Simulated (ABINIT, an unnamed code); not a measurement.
# A GW run on HCl (Imm2) in ABINIT, with inputs changed

Aim: change inputs of a GW run on HCl (Imm2) and see what moves.

Main program and level: ABINIT 10.8.3; LDA and many-body steps on it, plane waves.

## (1) Set-up

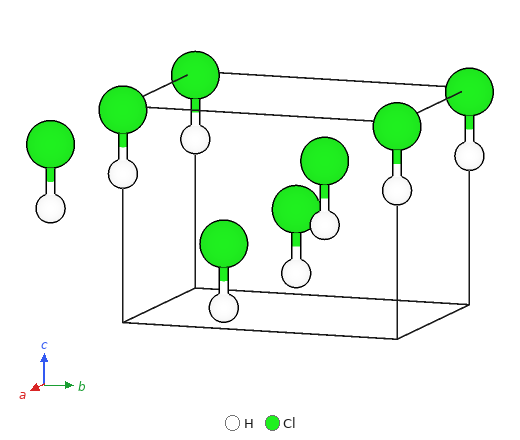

The starting structure, seen slightly off an axis (hydrogen white, chlorine green). 2×1×1 cells are drawn. This picture shows the conventional cell, with its axes. Some periodic images of atoms are drawn too.

The cell and positions are those that the Materials Project relaxed with its own functionals (PBE, PBE+U or r2SCAN), kept fixed.

## (2) Screening, 4×4×4 mesh, 68 bands, screening to 141.5 eV

This step: ABINIT 10.8.3; RPA screening on LDA, plane waves, norm-conserving pseudopotentials.

The RPA dielectric matrix is built and inverted for each q.

Input file run.abi:

```
acell 3*1.0 Angstrom
rprim 
  -2.125369000000 2.874181000000 2.171904000000
  2.125369000000 -2.874181000000 2.171904000000
  2.125369000000 2.874181000000 -2.171904000000
ntypat 2
znucl 1 17
natom 2
typat 1 2
xred 
  0.686524000000 0.686524000000 0.000000000000
  0.981476000000 0.981476000000 0.000000000000
pp_dirpath "pseudos"
pseudos "H.upf, Cl.upf"
ecut 31
ngkpt 4 4 4
nshiftk 1
shiftk 0 0 0
kptopt 1
chksymbreak 0
istwfk *1
occopt 1
irdwfk 1
optdriver 3
nband 68
ecuteps 5.2
inclvkb 2
awtr 1
symchi 1
indata_prefix "in"
outdata_prefix "out"
tmpdata_prefix "tmp"
```

Run with:

```bash
> OMP_NUM_THREADS=1 mpirun -n 4 abinit run.abi > log
```

Output:

```text
.Version 10.8.3 of ABINIT. v10.8.2 released Aug 2026.

 Symmetries : space group Im m 2 (# 44); Bravais oI (body-center ortho.)
[... echo of the input left out ...]
== DATASET  1 ==================================================================
-   mpi_nproc: 4, omp_nthreads: 1 (-1 if OMP is not activated)

--- !DatasetInfo
iteration_state: {dtset: 1, }
dimensions: {natom: 2, nkpt: 18, mband: 68, nsppol: 1, nspinor: 1, nspden: 1, mpw: 2970, }
cutoff_energies: {ecut:  31.0, pawecutdg:  -1.0, }
electrons: {nelect:   8.00000000E+00, charge:   0.00000000E+00, occopt:   1.00000000E+00, tsmear:   1.00000000E-02, }

 SCREENING: Calculation of the susceptibility and dielectric matrices

 Based on a program developped by R.W. Godby, V. Olevano, G. Onida, and L. Reining.
 Incorporated in ABINIT by V. Olevano, G.-M. Rignanese, and M. Torrent.
.Using double precision arithmetic ; gwpc =  8

[... cell and pseudopotentials left out ...]
--------------------------------------------------------------------------------

 ==== K-mesh for the wavefunctions ====
 Number of points in the irreducible wedge :    18
[... list of points left out ...]
 Together with  4 symmetry operations and time-reversal symmetry
 yields    64 points in the full Brillouin Zone.

 ==== Q-mesh for the screening function ====
 Number of points in the irreducible wedge :    18
[... list of points left out ...]
 Together with  4 symmetry operations and time-reversal symmetry
 yields    64 points in the full Brillouin Zone.

 setmesh: FFT mesh size selected  =    24x   24x   24
          total number of points  =        13824

 vcoul_init : cutoff-mode = AUXILIARY_FUNCTION
 q-points for optical limit:   1
     1)      0.000010    0.000020    0.000030

- screening: taking advantage of time-reversal symmetry
- Maximum band index for partially occupied states nbvw = 4
- Remaining bands to be divided among processors   nbcw = 64
- Number of bands treated by each node ~16

 Number of electrons calculated from density =    8.0000; Expected =    8.0000
 average of density, n =  0.022338
 r_s =    2.2027
 omega_plasma =   14.4171 [eV]

 calculating chi0 at frequencies [eV] :
  1    0.000000E+00    0.000000E+00
  2    0.000000E+00    1.441709E+01

--------------------------------------------------------------------------------
  q-point number  1        q = ( 0.000000, 0.000000, 0.000000) [r.l.u.]
--------------------------------------------------------------------------------
[... chi0 elements left out ...]
 For q-point:  0.000010 0.000020 0.000030
  dielectric constant =   1.7845
  dielectric constant without local fields =   2.1166

  Average fulfillment of the sum rule on Im[epsilon] for q-point    1 :     70.81  [%]
[... wings left out ...]
  q-point number  2        q = ( 0.250000, 0.000000, 0.000000) [r.l.u.]
--------------------------------------------------------------------------------
[... chi0 elements left out ...]
  Average fulfillment of the sum rule on Im[epsilon] for q-point    2 :     80.65  [%]

 [... 16 further q-points ...]
```

Elapsed: 16 s, on 4 MPI ranks of Intel Xeon Platinum 8488C (Sapphire Rapids), shared host; peak memory 0.68 GiB.

Numbers from this step:

```
ε∞ with local fields, on this mesh, along the program's q direction : 1.784
the same without local fields                                       : 2.117
plasma frequency                                                    : 14.42 eV
plane waves in the screening matrix                                 : 189
```

Local fields lower ε∞ by 16 %. On a Γ-centred mesh this coarse the value itself is usually too large, while a short band sum pulls it down.

## (3) Base

The self-energy is evaluated for the states that the input lists, and the levels follow from it, in one-shot runs by the linearised quasiparticle equation.

This step: G0W0 on LDA, plane waves, norm-conserving pseudopotentials.

Edit run.abi of step 2 so:

```diff
@@ -23,8 +23,15 @@
 irdwfk 1
-optdriver 3
+optdriver 4
 nband 68
+gwcalctyp 0
+ecutsigx 31
+symsigma 1
+nkptgw 1
+kptgw 
+  0.0000000000 0.0000000000 0.0000000000
+bdgw 
+  3 6
 ecuteps 5.2
-inclvkb 2
-awtr 1
-symchi 1
+irdscr 1
+ppmodel 1
 indata_prefix "in"
```

Output:

```text
.Version 10.8.3 of ABINIT. v10.8.2 released Aug 2026.

 Symmetries : space group Im m 2 (# 44); Bravais oI (body-center ortho.)
[... echo of the input left out ...]
== DATASET  1 ==================================================================
-   mpi_nproc: 4, omp_nthreads: 1 (-1 if OMP is not activated)

--- !DatasetInfo
iteration_state: {dtset: 1, }
dimensions: {natom: 2, nkpt: 18, mband: 68, nsppol: 1, nspinor: 1, nspden: 1, mpw: 2970, }
cutoff_energies: {ecut:  31.0, pawecutdg:  -1.0, }
electrons: {nelect:   8.00000000E+00, charge:   0.00000000E+00, occopt:   1.00000000E+00, tsmear:   1.00000000E-02, }

 SIGMA: Calculation of the GW corrections

 Based on a program developped by R.W. Godby, V. Olevano, G. Onida, and L. Reining.
 Incorporated in ABINIT by V. Olevano, G.-M. Rignanese, and M. Torrent.
.Using double precision arithmetic ; gwpc =  8

[... cell and pseudopotentials left out ...]
--------------------------------------------------------------------------------

 ==== K-mesh for the wavefunctions ====
 Number of points in the irreducible wedge :    18
[... list of points left out ...]
 Together with  4 symmetry operations and time-reversal symmetry
 yields    64 points in the full Brillouin Zone.

 ==== Q-mesh for screening function ====
 Number of points in the irreducible wedge :    18
[... list of points left out ...]
 Together with  4 symmetry operations and time-reversal symmetry
 yields    64 points in the full Brillouin Zone.

 vcoul_init : cutoff-mode = AUXILIARY_FUNCTION
 q-points for optical limit:   1
     1)      0.000010    0.000020    0.000030
 setmesh: FFT mesh size selected  =    45x   45x   45
          total number of points  =        91125

 Number of electrons calculated from density =    8.0000; Expected =    8.0000
 average of density, n =  0.022338
 r_s =    2.2027
 omega_plasma =   14.4171 [eV]

 === KS Band Gaps ===
  >>>> For spin  1
   Minimum direct gap =   4.8039 [eV], located at k-point      :   0.0000  0.0000  0.0000
   Fundamental gap    =   4.8039 [eV], Top of valence bands at :   0.0000  0.0000  0.0000
                                       Bottom of conduction at :   0.0000  0.0000  0.0000
 SIGMA fundamental parameters:
 PLASMON POLE MODEL  1
 number of plane-waves for SigmaX                 2929
 number of plane-waves for SigmaC and W            189
 number of plane-waves for wavefunctions          2929
 number of bands                                    68
 number of independent spin polarizations            1
 number of spinorial components                      1
 number of k-points in IBZ                          18
 number of q-points in IBZ                          18
 number of symmetry operations                       4
 number of k-points in BZ                           64
 number of q-points in BZ                           64
 number of frequencies for dSigma/dE                 9
 frequency step for dSigma/dE [eV]                0.25
 number of omega for Sigma on real axis              0
 max omega for Sigma on real axis  [eV]           0.00
 zcut for avoiding poles [eV]                     0.10

 EPSILON^-1 parameters (SCR file):
 dimension of the eps^-1 matrix on file            189
 dimension of the eps^-1 matrix used               189
 number of plane-waves for wavefunctions          2929
 number of bands                                    68
 number of q-points in IBZ                          18
 number of frequencies                               2
 number of real frequencies                          1
 number of imag frequencies                          1

 matrix elements of self-energy operator (all in [eV])

 Perturbative Calculation

--- !SelfEnergy_ee
iteration_state: {dtset: 1, }
kpoint     : [   0.000,    0.000,    0.000, ]
spin       : 1
KS_gap     :    4.804
QP_gap     :    9.116
Delta_QP_KS:    4.312
data: !SigmaeeData |
     Band     E0 <VxcDFT>   SigX SigC(E0)      Z dSigC/dE  Sig(E)    E-E0       E
        3  -4.126 -14.190 -19.043   1.698   0.823  -0.216 -16.785  -2.595  -6.721
        4  -4.116 -14.184 -19.052   1.695   0.823  -0.216 -16.794  -2.610  -6.727
        5   0.687  -7.481  -3.244  -2.297   0.878  -0.139  -5.778   1.702   2.390
        6   4.450  -9.304  -4.337  -2.402   0.864  -0.157  -7.087   2.217   6.667

== END DATASET(S) ==============================================================
================================================================================

 -outvars: echo values of variables after computation  --------
           etotal      0.0000000000E+00
            nband          68
             nkpt          18
          spgroup          44
 [... the other variables as echoed above ...]

 Calculation completed.
```

Run time: 3.9 s. Hardware: 4 MPI ranks; peak memory 0.67 GiB.

This step gave:

```yaml
g0w0_gap_on_the_points_computed: 9.111 eV
starting_gap_on_the_mesh: 4.804 eV
k_of_the_valence_top: 0, 0, 0
k_of_the_conduction_bottom: 0, 0, 0
z_at_the_valence_top: 0.823
z_at_the_conduction_bottom: 0.878
least_direct_g0w0_gap_on_the_computed_points: 9.111 eV
```

The gap on the mesh goes from 4.80 eV to 9.11 eV, a correction of +4.31 eV.

## (4) Unknown plasmon-pole model

Edit run.abi of step 3 so:

```diff
@@ -35,3 +35,3 @@
 irdscr 1
-ppmodel 1
+ppmodel 7
 indata_prefix "in"
```

Output:

```text
.Version 10.8.3 of ABINIT. v10.8.2 released Aug 2026.

 Symmetries : space group Im m 2 (# 44); Bravais oI (body-center ortho.)
================================================================================
 Values of the parameters that define the memory need of the present run
     intxc =       0    ionmov =       0      iscf =       7    lmnmax =       6
     lnmax =       6     mgfft =      40  mpssoang =       3    mqgrid =    3001
     natom =       2  nloc_mem =       1    nspden =       1   nspinor =       1
    nsppol =       1      nsym =       4    n1xccc =    2501    ntypat =       2
    occopt =       1   xclevel =       1
-    mband =          68        mffmem =           1         mkmem =           5
       mpw =        2970          nfft =       64000          nkpt =          18
================================================================================
  Rough estimation (10% accuracy) of disk space for files :
================================================================================

--------------------------------------------------------------------------------
------------- Echo of variables that govern the present computation ------------
--------------------------------------------------------------------------------
 -outvars: echo values of preprocessed input variables --------
            acell      1.8897261259E+00  1.8897261259E+00  1.8897261259E+00 Bohr

             bdgw           3       6
      chksymbreak           0
             ecut      3.10000000E+01 Hartree
          ecuteps      5.20000000E+00 Hartree
         ecutsigx      3.10000000E+01 Hartree
          ecutwfn      3.10000000E+01 Hartree
-          fftalg         312
           irdscr           1
           irdwfk           1

              ixc       -1012
[...]
--- l  ekb(1:nproj) -->
[...]
1   -0.275071
 pspatm: atomic psp has been read  and splines computed

- Cl Generated using ONCVPSP code by D. R. Hamann
- 17.00000   7.00000  180309                  znucl, zion, pspdat
12 -1012 2 -1 1016                            pspcod,pspxc,lmax,lloc,mmax
     nproj     2     2     2
  pspatm : epsatm=    8.88507506
         --- l  ekb(1:nproj) -->
[...]
1    3.854313    1.104197
             2   -2.920207   -0.831515
 pspatm: atomic psp has been read  and splines computed

   7.39157898E+01                                ecore*ucvol(ha*bohr**3)
--------------------------------------------------------------------------------

 ==== K-mesh for the wavefunctions ====
 Number of points in the irreducible wedge :    18
 Reduced coordinates and weights :

     1)     0.00000000E+00  0.00000000E+00  0.00000000E+00       0.01563
     2)     2.50000000E-01  0.00000000E+00  0.00000000E+00       0.06250
     3)     5.00000000E-01  0.00000000E+00  0.00000000E+00       0.03125
[...]
Together with  4 symmetry operations and time-reversal symmetry
 yields    64 points in the full Brillouin Zone.

 ==== Q-mesh for screening function ====
 Number of points in the irreducible wedge :    18
 Reduced coordinates and weights :

[...]
17)    -2.50000000E-01 -2.50000000E-01  2.50000000E-01       0.03125
    18)     5.00000000E-01  5.00000000E-01  5.00000000E-01       0.01563

 Together with  4 symmetry operations and time-reversal symmetry
 yields    64 points in the full Brillouin Zone.

 vcoul_init : cutoff-mode = AUXILIARY_FUNCTION
 q-points for optical limit:   1
     1)      0.000010    0.000020    0.000030
 setmesh: FFT mesh size selected  =    45x   45x   45
          total number of points  =        91125

 Number of electrons calculated from density =    8.0000; Expected =    8.0000
 average of density, n =  0.022338
 r_s =    2.2027
 omega_plasma =   14.4171 [eV]

--- !BUG
message: |
    Wrong ppm%model: 7

--- !BUG
message: |
    Wrong ppm%model: 7

--- from the log ---
Wrong ppm%model: 7
```

The job ended after 1.7 s (4 MPI ranks; peak memory 0.13 GiB).

The run stopped with an error after 1.7 s.

The program's words: Wrong ppm%model: 7

The fault put into this input: unknown plasmon-pole model.

## (5) Side by side

Times are wall times on 4 MPI ranks of Intel Xeon Platinum 8488C (Sapphire Rapids), shared host, good to a factor of about two. A run's time includes the screening step that it read.

| run | mesh | bands | screening cutoff (eV) | DFT gap (eV) | gap on the mesh (eV) | direct (eV) | ε∞ used | time |
| --- | --- | --- | --- | --- | --- | --- | --- | --- |
| base | 4×4×4 | 68 | 141.5 | 4.804 | 9.111 | 9.111 | 1.78 | 20 s |

## (6) Outcome

* base: 9.111 eV
* known limits: not at the basis limit; coarse k mesh

**Reading.** Bands and cutoff are finite, so the gap is not at the basis limit. The miss can reach some tenths of an eV and take either sign; the mesh is an error of its own. In the G0W0 run levels were corrected at 1 k point alone, so a gap called «on the mesh» is the least over those, and an edge elsewhere would be missed. The 4×4×4 mesh is coarse for this cell, which bears on the long-range parts of exchange and screening.

[Paths, hosts, dates, memory and timing lines, banners, echoed tables and standing remarks are left out of the program output.]

[Logs are printed without paths, hosts, clocks, repeated set-up lines and the standing remarks that a program may print on its own settings, such as how far it seeks lower states.]

[Runs of the session that timed out or met a known fault of the program may be left out.]

[Hosts, paths, dates, database ids (printed as entryN), source tags and the programs' standing remarks are cut or masked in the printed files.]

[G0W0 gaps are taken among the corrected bands and points alone; a level outside them can change the order at an edge.]

[Where the unnamed code stands beside ABINIT at settings called matched, ABINIT's density can come from a denser mesh and the files from another edition; pairs whose starting gaps differed by over 0.03 eV were left out, so agreement reads better than it is.]
